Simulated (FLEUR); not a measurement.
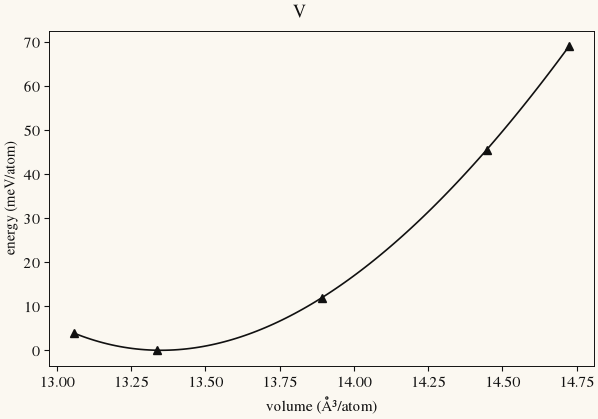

Figure. Energy against volume for V, space group Im-3m (No. 229).

A third-order Birch–Murnaghan fit gives V0 = 13.35 Å³/atom, B0 = 187 GPa and B′ = 4.5. The energy is 3.89 meV/atom at volume 13.06 Å³/atom and 69.12 meV/atom at 14.72 Å³/atom; the lowest computed point is at volume 13.34 Å³/atom (−0.02 meV/atom).

Computed with FLEUR MaX-R8.1 (later development tree): all-electron LAPW DFT, collinear spins; energies at scaled volumes of the given cell, shape and fractions fixed, counted from the fit's minimum, third-order Birch-Murnaghan fit. Level: r2SCAN, collinear spin.

k mesh 12×12×12; occupations Fermi–Dirac; smearing width 0.05 eV; potentials all electron; program settings basis FLAPW, kmax 4.36 1/bohr.

Cell as given: a = 2.623 Å, b = 2.623 Å, c = 2.623 Å, α = 109.47°, β = 109.47°, γ = 109.47°; 1 atom.
